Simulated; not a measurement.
# How the atoms sit in BrCl

BrCl, orthorhombic, space group Cmcm (No. 63); a = 7.935 Å, b = 5.366 Å and c = 7.813 Å. This is the relaxed structure, by PBE.

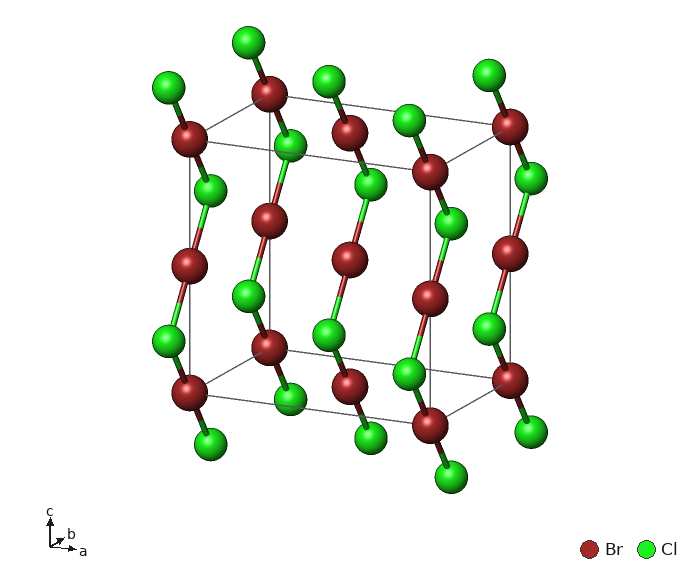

The frame is the conventional cell. Atoms beyond the cell are drawn where they complete the neighbours of those inside.

Each Br has two Cl neighbours, 2.41 Å away, in a straight line. Around each Cl lie two Br, 2.41 Å away. The bonds drawn link the atoms into chains.

The conventional cell holds 4 formula units in 332.6 Å³, which makes a density of 2.30 g/cm³. The run says nothing on whether this crystal structure is the stable one.

Measured cost: 2.8 min on 1 thread of Arm Neoverse N1, shared host (cell relaxation, PBE, BrCl, 4 atoms, k-mesh 6×6×4, cutoff 420 eV).
